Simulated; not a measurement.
## Au_C (+1) in a 128-atom cell of C (Fd-3m)

How does the lattice of C (Fd-3m) respond to Au_C at charge +1, and which states lie at the filling edge? The model is a cell of 128 host atoms with 1 C taken out and 1 Au put in.

Program: an electronic-structure code. Level of theory: plane-wave PAW DFT, PBEsol; relaxation and single points of a defect supercell at fixed charge in a uniform background. Results are calculated unless marked as measured.

### Step 1. The structure

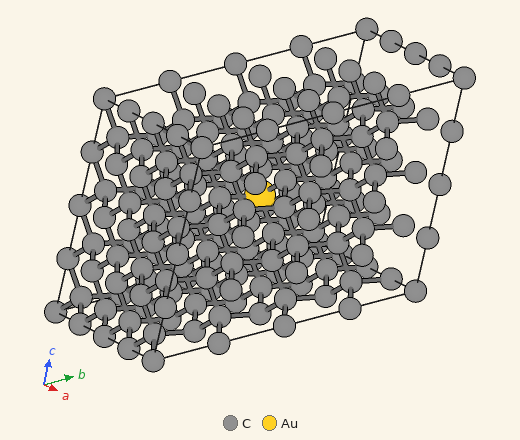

The starting structure, seen slightly off an axis (carbon grey, gold yellow). Bonds to atoms that aren't drawn are left out. Some periodic images of atoms are drawn too.

The cell holds 128 atoms: 127 C and 1 Au. Its edges and angles: a = 10.052 Å, b = 10.052 Å, c = 10.052 Å, α = 60.0°, β = 60.0°, γ = 60.0°. It derives from C (space group Fd-3m). Nearest the centre at fractional (0.500, 0.500, 0.500): Au85 at 0.00 Å, C86 at 1.54 Å, C54 at 1.54 Å, C78 at 1.54 Å, C84 at 1.54 Å, C53 at 2.51 Å, C55 at 2.51 Å, C83 at 2.51 Å. The cell carries charge +1.

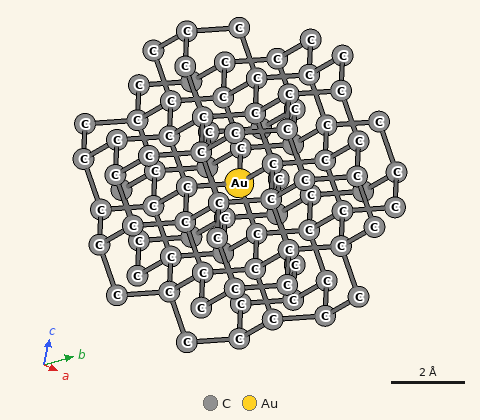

The atoms within 5 Å of the centre.

The host's dielectric constants go in as inputs: 5.87 for the electrons alone, 5.87 with the ions, from a response run on this crystal (DFPT, PBEsol) at that run's own cell.

The cell's shortest repeat is 10.1 Å.

Spin is on, and the cell's moment is fixed at 2 μB.

### Step 2. Relaxation, PBEsol

Each atom starts 0.05 Å or so off its site in a random direction: a symmetric start keeps its symmetry, and would miss off-centre moves and Jahn–Teller distortions. Forces are taken at one point at (¼, ¼, ¼). The cell holds 1 electron fewer than the neutral one, with a uniform background that keeps it neutral on the whole. The moment is locked at 2 μB to get this spin state; other moments, where tried, are runs of their own.

qp1_M2.relax/input.yaml reads:

```yaml
crystal:
  lattice:
    - [0.0, 1.77688093, 1.77688093]
    - [1.77688093, 0.0, 1.77688093]
    - [1.77688093, 1.77688093, 0.0]
  atoms:
    - { symbol: C, position: [0.0, 0.0, 0.0] }
    - { symbol: C, position: [0.25, 0.25, 0.25] }
  supercell: [4, 4, 4]
  defects: [{ substitution: { at: 84, symbol: Au } }]
total_charge: 1
basis:
  ecutwfc: 420
  xc_grid: 2
hamiltonian:
  xc: pbesol
  pseudopotentials: { kind: paw, paw: { folder: soft_1 }, xc_functional: pbe }
kpoints:
  mp_grid: { grid: [1, 1, 1], shift: [0.25, 0.25, 0.25] }
magnetization:
  spin_polarized: true
  initial_magnetization: 2
  spin_locking: { lock_magnetization: hard }
scf:
  occupations: { method: fixed }
  max_iter: 80
output:
  forces: true
  charged_corrections: { epsilon: 5.87, static_epsilon: 5.87 }
relax:
  f_tol: 0.02
  max_steps: 80
  random_displacement: { amplitude: 0.05, seed: 7941 }
checkpoint:
  write: "../qp1_M2.relax.run"
  compress: false
  write_wavefunctions: true
  write_every: 100000
```

Launch:

```console
$ dft run input.yaml --threads 4 --pin off --max-ram 7536MiB --backend cpu --events-out ev --progress --plain --runs-dir out
```

Numbers of over 12 decimals in the logs are rounded to 6 here.

Output:

```text
[... repeated set-up lines and file paths are left out, and long positions are rounded to six places ...]
Engine: dft, x86_64-unknown-linux-gnu
Pseudopotentials: kind: paw
Pseudopotential: C, paw, valence charge 4, recommended cutoff 420 eV (normal), soft_1/C.paw
Pseudopotential: Au, paw, valence charge 19, recommended cutoff 420 eV (normal), soft_1/Au.paw
Functional definition: PBEsol
  exchange = pbesol_x
  correlation = pbesol_c
Crystal: 128 atoms, lattice volume = 718.100 Å³
Basis set: ecut = 420 eV, 14163 PW (Γ), exchange–correlation on 144×144×144 points (8 copies of the dense FFT grid, shifted against one another)
Bands: 392, of which v1, the nominal top of the filled ones, is band 263 counted from 1 (262 counted from 0)
Symmetry: 1 space group operations
k-points: 1
Non-local potential: C, projectors of the file, l = 0: 2, l = 1: 2, l = 2: 1
Non-local potential: Au, projectors of the file, l = 0: 3, l = 1: 2, l = 2: 2, l = 3: 1
PAW form: soft (Blöchl's): semilocal exchange-correlation on the pseudo side does not see the compensation charge
PAW frozen core: C, regenerated for the run's functional, and the local potential with it (the file was generated under x = pbe(κ = 0.804, μ = 0.219515), c = pbe(β = 0.066725))
PAW frozen core: Au, regenerated for the run's functional, and the local potential with it (the file was generated under x = pbe(κ = 0.804, μ = 0.219515), c = pbe(β = 0.066725))
PAW one-centre angular grid: C, 110 points (default); XC on 64 Gauss nodes
PAW one-centre angular grid: Au, 590 points (default); XC on 64 Gauss nodes
Initial density: superposition of atomic densities (chi_scale 0.1, normalization cell)
Starting moments: Σ|m| = 2 μB on 128 of 128 sites
Initial wavefunctions: pseudopotential atomic-orbital guess
Functional: x = pbesol(κ = 0.804, μ = 0.123457), c = pbesol(β = 0.046)
SCF iter   1: F=—  HF=-44356.257119 eV  |F-HF|=—  |Δ(HF+E_count)|=         —  Δρ=7.52e-2 (↑7.35e-2 ↓7.52e-2)  dr2=1.27e2  dr2_m=1.82e-1  M=2.000 μB ∫|m|=2.000 μB  β_m=0.30  ethr=3.10e-3  ⟨swp⟩=4.0  Hψ=2640  notcnv=0  defer=248
preconditioner: auto → Resta (q_TF=auto, 2.590 Å⁻¹)  ε∞=4.4  [insulator: Δε(μ)=0.217 eV  Ē_g=17.195 eV  n_scr=180 (ndim 8)  ℏωp=31.5 eV  f_vac=0.000  ε∞_Penn≈4.4]
spin=Collinear: Resta preconditioning applied to the charge; magnetization (m = ρ↑ − ρ↓) channel mixes plain (no charge-response kernel on spin).
SCF iter   2: F=—  HF=-44332.727530 eV  |F-HF|=—  |Δ(HF+E_count)|=    2.35e1  Δρ=5.25e-2 (↑5.19e-2 ↓5.25e-2)  dr2=5.81e1  dr2_m=1.37e-1  M=2.000 μB ∫|m|=2.004 μB  β_m=0.61  ethr=3.10e-3  ⟨swp⟩=3.0  Hψ=1335  notcnv=0  defer=251
SCF iter   3: F=—  HF=-44311.056340 eV  |F-HF|=—  |Δ(HF+E_count)|=    2.17e1  Δρ=9.33e-3 (↑9.33e-3 ↓8.78e-3)  dr2=2.27e0  dr2_m=7.72e-3  M=2.000 μB ∫|m|=2.042 μB  β_m=0.62  ethr=3.10e-3  ⟨swp⟩=3.0  Hψ=1206  notcnv=0  defer=253
SCF iter   4: F=—  HF=-44310.547904 eV  |F-HF|=—  |Δ(HF+E_count)|=   5.08e-1  Δρ=2.58e-3 (↑2.58e-3 ↓2.48e-3)  dr2=7.57e-2  dr2_m=1.93e-3  M=2.000 μB ∫|m|=2.063 μB  β_m=0.79  ethr=4.31e-4  ⟨swp⟩=3.0  Hψ=1335  notcnv=0  defer=253
SCF iter   5: F=—  HF=-44310.615740 eV  |F-HF|=—  |Δ(HF+E_count)|=   6.78e-2  Δρ=1.17e-3 (↑1.17e-3 ↓6.15e-4)  dr2=1.96e-2  dr2_m=1.31e-3  M=2.000 μB ∫|m|=2.067 μB  β_m=0.73  ethr=1.44e-5  ⟨swp⟩=3.0  Hψ=1068  notcnv=0  defer=254
SCF iter   6: F=—  HF=-44310.616226 eV  |F-HF|=—  |Δ(HF+E_count)|=   4.86e-4  Δρ=3.02e-4 (↑3.02e-4 ↓1.49e-4)  dr2=1.23e-3  dr2_m=9.08e-5  M=2.000 μB ∫|m|=2.071 μB  β_m=0.69  ethr=3.73e-6  ⟨swp⟩=3.0  Hψ=1048  notcnv=0  defer=254
SCF iter   7: F=—  HF=-44310.615515 eV  |F-HF|=—  |Δ(HF+E_count)|=   7.10e-4  Δρ=6.96e-5 (↑6.96e-5 ↓5.25e-5)  dr2=5.45e-5  dr2_m=4.10e-6  M=2.000 μB ∫|m|=2.071 μB  β_m=0.83  ethr=2.35e-7  ⟨swp⟩=2.0  Hψ=1287  notcnv=0  defer=254
SCF iter   8: F=-44310.615554 eV  HF=-44310.615554 eV  |F-HF|=7.98e-7  |Δ(HF+E_count)|=   3.89e-5  Δρ=1.11e-5 (↑1.10e-5 ↓1.11e-5)  dr2=2.58e-6  dr2_m=5.08e-8  M=2.000 μB ∫|m|=2.072 μB  ethr=1.90e-9  ⟨swp⟩=4.5  Hψ=2170  notcnv=0
SCF 1 converged in 8 iterations: F = -44310.615554 eV  dr2 = 2.58e-6
  greatest PAW one-centre occupation: 1.002 electrons in one spin orbital (limit 2), on the Au atom at site 84 (counted from 0), in its partial waves of l = 1
relax step   1: F+E_penalty+E_count = -44310.61555358 eV  Δ(F+E_penalty+E_count) = +0.000e0 eV  max|allowed force component| = 2.190e1 eV/Å  Δτ_max = 0.0000 Å  (8 SCF iters, dr2 threshold 1.00e-5 eV, accepted)
[... the SCF cycles and remarks between the steps are left out from here to the last step ...]
relax step   2: F+E_penalty+E_count = -44327.88011142 eV  Δ(F+E_penalty+E_count) = -1.726e1 eV  max|allowed force component| = 7.325e0 eV/Å  Δτ_max = 0.1949 Å  (7 SCF iters, dr2 threshold 1.00e-4 eV, accepted)
relax step   3: F+E_penalty+E_count = -44332.24726622 eV  Δ(F+E_penalty+E_count) = -4.367e0 eV  max|allowed force component| = 1.810e0 eV/Å  Δτ_max = 0.1966 Å  (7 SCF iters, dr2 threshold 1.00e-4 eV, accepted)
relax step   4: F+E_penalty+E_count = -44332.43559418 eV  Δ(F+E_penalty+E_count) = -1.883e-1 eV  max|allowed force component| = 9.012e-1 eV/Å  Δτ_max = 0.1020 Å  (7 SCF iters, dr2 threshold 1.00e-4 eV, accepted)
relax step   5: F+E_penalty+E_count = -44332.48258063 eV  Δ(F+E_penalty+E_count) = -4.699e-2 eV  max|allowed force component| = 4.406e-1 eV/Å  Δτ_max = 0.0583 Å  (7 SCF iters, dr2 threshold 5.08e-5 eV, accepted)
relax step   6: F+E_penalty+E_count = -44332.52037014 eV  Δ(F+E_penalty+E_count) = -3.779e-2 eV  max|allowed force component| = 7.945e-2 eV/Å  Δτ_max = 0.0237 Å  (6 SCF iters, dr2 threshold 4.64e-5 eV, accepted)
relax step   7: F+E_penalty+E_count = -44332.52085337 eV  Δ(F+E_penalty+E_count) = -4.832e-4 eV  max|allowed force component| = 5.930e-2 eV/Å  Δτ_max = 0.0026 Å  (7 SCF iters, accepted)
relax step   8: F+E_penalty+E_count = -44332.52129369 eV  Δ(F+E_penalty+E_count) = -4.403e-4 eV  max|allowed force component| = 4.251e-2 eV/Å  Δτ_max = 0.0031 Å  (7 SCF iters, accepted)
relax step   9: F+E_penalty+E_count = -44332.52199213 eV  Δ(F+E_penalty+E_count) = -6.984e-4 eV  max|allowed force component| = 1.443e-1 eV/Å  Δτ_max = 0.0100 Å  (7 SCF iters, dr2 threshold 9.29e-7 eV, accepted)
relax step  10: F+E_penalty+E_count = -44332.52269291 eV  Δ(F+E_penalty+E_count) = -7.008e-4 eV  max|allowed force component| = 1.164e-1 eV/Å  Δτ_max = 0.0022 Å  (5 SCF iters, dr2 threshold 1.07e-5 eV, accepted)
relax step  11: F+E_penalty+E_count = -44332.52473018 eV  Δ(F+E_penalty+E_count) = -2.037e-3 eV  max|allowed force component| = 8.030e-2 eV/Å  Δτ_max = 0.0194 Å  (7 SCF iters, dr2 threshold 8.82e-6 eV, accepted)
relax step  12: F+E_penalty+E_count = -44332.52513211 eV  Δ(F+E_penalty+E_count) = -4.019e-4 eV  max|allowed force component| = 6.057e-2 eV/Å  Δτ_max = 0.0051 Å  (6 SCF iters, dr2 threshold 3.07e-6 eV, accepted)
relax step  13: F+E_penalty+E_count = -44332.52540439 eV  Δ(F+E_penalty+E_count) = -2.723e-4 eV  max|allowed force component| = 2.000e-2 eV/Å  Δτ_max = 0.0042 Å  (7 SCF iters, dr2 threshold 1.74e-6 eV, accepted)
iter 1 solved again at ethr=1.19e-12 eV; its pass at ethr=3.10e-3 eV (dr2=6.28e-9 eV) is discarded
SCF iter   1: F=—  HF=-44332.525404 eV  |F-HF|=—  |Δ(HF+E_count)|=         —  Δρ=7.86e-7 (↑6.46e-7 ↓7.86e-7)  dr2=6.33e-9  dr2_m=1.94e-9  M=2.000 μB ∫|m|=2.131 μB  β_m=0.30  ethr=1.19e-12  ⟨swp⟩=2.0  Hψ=2278  notcnv=0  defer=242
iter 2 did not close the SCF: its close was put off for a magnetic moment that had not settled (scf_convergence_deferred on its scf_iter line)
SCF iter   2: F=-44332.525404 eV  HF=-44332.525404 eV  |F-HF|=2.26e-10  |Δ(HF+E_count)|=  1.24e-10  Δρ=5.62e-7 (↑4.82e-7 ↓5.62e-7)  dr2=2.02e-9  dr2_m=1.27e-9  M=2.000 μB ∫|m|=2.131 μB  β_m=0.56  ethr=1.19e-12  ⟨swp⟩=2.0  Hψ=1299  notcnv=0
SCF iter   3: F=-44332.525404 eV  HF=-44332.525404 eV  |F-HF|=5.82e-11  |Δ(HF+E_count)|=  8.08e-10  Δρ=2.06e-7 (↑1.61e-7 ↓2.06e-7)  dr2=1.74e-10  dr2_m=1.76e-10  M=2.000 μB ∫|m|=2.131 μB  ethr=1.00e-12  ⟨swp⟩=1.0  Hψ=1795  notcnv=0
SCF 14 converged in 3 iterations: F = -44332.525404 eV  dr2 = 1.74e-10
relax step  14: F+E_penalty+E_count = -44332.52540439 eV  Δ(F+E_penalty+E_count) = -3.783e-9 eV  max|allowed force component| = 1.999e-2 eV/Å  Δτ_max = 0.0000 Å  (3 SCF iters, accepted)
NSCF: frozen V_eff on 1 k-points
the band table was solved once a step of the walk had ended and its energy, with any forces and stress, was formed, with the checks that follow a solve (3622 applications of the Hamiltonian). They found nothing against the state; [...]
SCF converged after 3 iterations
Magnetization: 2.0000 μB (264.0000 up, 262.0000 down)
Absolute magnetization: 2.1357 μB (∫|ρ↑−ρ↓|, with the PAW one-centre terms)
Spin contamination: 0.0036 ħ² per cell (⟨S²⟩ above its minimum at these occupations)
Per-site moments (μB) at R_I (Å): [(-9.634318036650557e-5, 0.634034), (0.000521582, 0.633723), (-2.9570672747461935e-5, 0.633501), [... 125 left out ...]
Free energy (F): -44332.525404 eV
Harris-Foulkes:  -44332.525404 eV  (|F-HF|=5.82e-11)
Internal energy: -44332.525404 eV  (E = F + TS)
E sigma→0 (E₀):  -44332.525404 eV
Fermi energy:    15.593911 (↑ 15.593911, ↓ 13.618872) eV
--- Per-component energies (eV) ---
  E_band       = 2095.526313
  E_kinetic    = 12050.214224
  E_local      = -9595.076949  (includes V_loc(G=0)·N_el)
  E_nonlocal   = 3021.860443
  E_hartree    = 2873.454847
  E_xc         = -6245.720645
  E_vxc        = -7734.104006  (∫ρ·V_xc dr)
  E_paw        = -21796.025635  (= ΣΔE_a)
  E_vpaw       = -1394.281209  (= ΣTr[D̂ρ^β])
  E_aug_tail   = 0.004112  (compensation charges beyond the density's cutoff)
  E_ewald      = -24644.225090
  E_core_change = 2.989289  (= ΣΔE_core)
  E_smearing   = -0.000000  (= −TS)
  E_closure    = -0.000000  (closes the sum)
  E_deformation_potential = 22.235186  (in the stress; not in F)
  Σ components = -44332.525404   (vs F -44332.525404, Δ=0.00e0)
--- Forces (eV/Å), atoms counted from 1 ---
  atom   1  C     -0.00175848    -0.00205508     0.00387351
  atom   2  C     -0.00123201    -0.00179717     0.00404960
  [... 50 atoms left out ...]
  atom  53  C     -0.00244103     0.00399024    -0.00349199
  atom  54  C     -0.00368941     0.00524678     0.00100857
  atom  55  C     -0.00487699     0.00614348     0.00443531
  [... 5 atoms left out ...]
  atom  61  C      0.00357467     0.00244726     0.00585715
  [... 16 atoms left out ...]
  atom  78  C      0.00303566     0.00594663     0.00173234
  atom  79  C      0.00105665    -0.00920889     0.00573349
  [... 4 atoms left out ...]
  atom  84  C      0.01236983     0.01999474    -0.01014156
  atom  85  Au    -0.01327031    -0.01134309    -0.00944877
  atom  86  C     -0.00375663     0.00644233     0.00655566
  atom  87  C     -0.00222500    -0.00370522    -0.00030789
  [... 41 atoms left out ...]
  max |Σ_I F_I| component: 1.70e-5 eV/Å
--- Charged-cell corrections in eV (Makov–Payne, q = +1.000 e, ε = 5.870) ---
  F (periodic)     = -44332.525404  (uncorrected; the corrections below are reported, never added to it)
  E_corr1          = +0.395605  (monopole, q²α_M/2εL)
  F Makov-Payne    = -44332.129799  (F + E_corr1; no measured alignment; for a localised charge, not one spread in a band: unchecked)
  no potential alignment in this run, which stands beside a crystal: run the host's input off dft write-host-input, and read the two finished runs by dft place-levels (neither reads a slab, a wire or a sheet, whose cell leaves a vacuum)
--- Band table (eV) ---
  k-point 0 ↑: bands = ["-93.4858", "-45.0494", "-44.9445", "-44.8722", [... 384 left out ...] "24.8243", "24.8814", "24.8838", "24.9266"]
  k-point 0 ↓: bands = ["-93.3184", "-44.9209", "-44.7539", "-44.6337", [... 384 left out ...] "24.8744", "24.9018", "24.9041", "24.9431"]
--- Relaxed structure (14 steps of the walk, 14 accepted, 0 SCFs on fresh bases) ---
  F+E_penalty+E_count = -44332.52540439 eV   max|allowed force component| = 1.999e-2 eV/Å
  atoms:
    - { symbol: C, position: [0.000502, -0.000127, -0.000473] }
    - { symbol: C, position: [0.062913, 0.062432, 0.062088] }
    [... 50 atoms left out ...]
    - { symbol: C, position: [0.244595, 0.500212, 0.499839] }
    - { symbol: C, position: [0.275783, 0.573513, 0.573296] }
    - { symbol: C, position: [0.246629, 0.499584, 0.752842] }
    [... 5 atoms left out ...]
    - { symbol: C, position: [0.246708, 0.753134, 0.499218] }
    [... 16 atoms left out ...]
    - { symbol: C, position: [0.574416, 0.268370, 0.579405] }
    - { symbol: C, position: [0.501272, 0.241539, 0.756219] }
    [... 4 atoms left out ...]
    - { symbol: C, position: [0.574642, 0.579851, 0.267576] }
    - { symbol: Au, position: [0.506216, 0.498513, 0.497782] }
    - { symbol: C, position: [0.578550, 0.577680, 0.577339] }
    - { symbol: C, position: [0.502379, 0.500844, 0.754590] }
    [... 41 atoms left out ...]
```

The job ended after 3.5 min (4 threads of Intel Xeon Platinum 8488C (Sapphire Rapids), shared host; peak memory 3.5 GiB).

Step by step:

```tsv
step	energy less that of the first step (eV)	largest force component (eV/Å)
1	0.0000	21.8961
2	-17.2646	7.3247
3	-21.6317	1.8104
4	-21.8200	0.9012
5	-21.8670	0.4406
6	-21.9048	0.0795
7	-21.9053	0.0593
8	-21.9057	0.0425
9	-21.9064	0.1443
10	-21.9071	0.1164
11	-21.9092	0.0803
12	-21.9096	0.0606
13	-21.9098	0.0200
14	-21.9098	0.0200
```

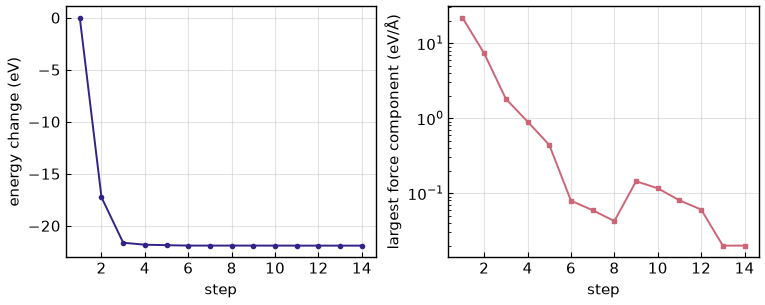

Energy and largest force along the relaxation.

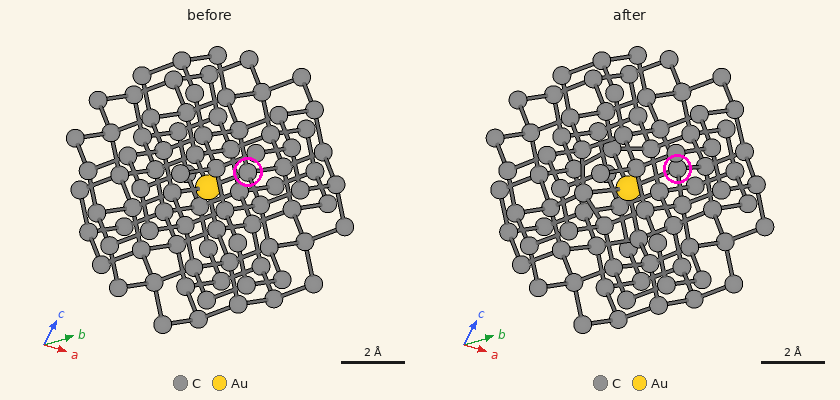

Before and after: the atoms that start within 5 Å of the centre. C86, which moves most, is ringed if it is among them.

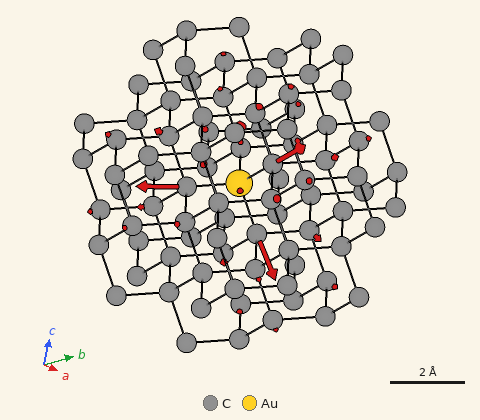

Displacements in the relaxation from the typed sites near the centre, exaggerated, the mean shift taken out; the longest in the cell stands for 0.38 Å.

The atoms that moved most (Å, from the sites as typed, ahead of the random displacement, the mean shift of all atoms taken out):

```tsv
atom	dx	dy	dz	length
C86	0.218	0.218	0.218	0.377
C84	-0.192	-0.234	0.205	0.366
C78	-0.189	0.203	-0.233	0.363
C54	0.159	-0.186	-0.187	0.308
C91	-0.012	-0.055	0.052	0.077
C79	-0.012	0.052	-0.055	0.077
C117	0.018	0.050	0.050	0.074
C87	0.043	0.048	0.019	0.067
```

The largest force component ends at 0.0200 eV/Å, within the tolerance of 0.02 eV/Å. The energy fell by 21.91 eV, counted from the randomly displaced start.

Neighbours of Au85 at the end:

```tsv
atom	distance (Å)
C78	1.890
C84	1.891
C54	1.891
C86	1.897
C115	2.524
C109	2.525
C117	2.545
C93	2.572
C87	2.574
C83	2.581
C77	2.582
C61	2.584
C55	2.587
C91	2.587
C79	2.591
C53	2.611
```

(Part 1 of 2 ends here.)

[Logs are printed without paths, hosts, clocks, repeated set-up lines and the standing remarks that a program may print on its own settings, such as how far it seeks lower states.]

[Hosts, paths, dates, database ids (printed as entryN), source tags and the programs' standing remarks are cut or masked in the printed files.]

[A defect's name tells the site on which it was built; relaxed atoms can leave that site.]

[For some hosts the program warned that the k-mesh of the response run may be too coarse for force constants and the static dielectric constant; such warnings are not shown here.]
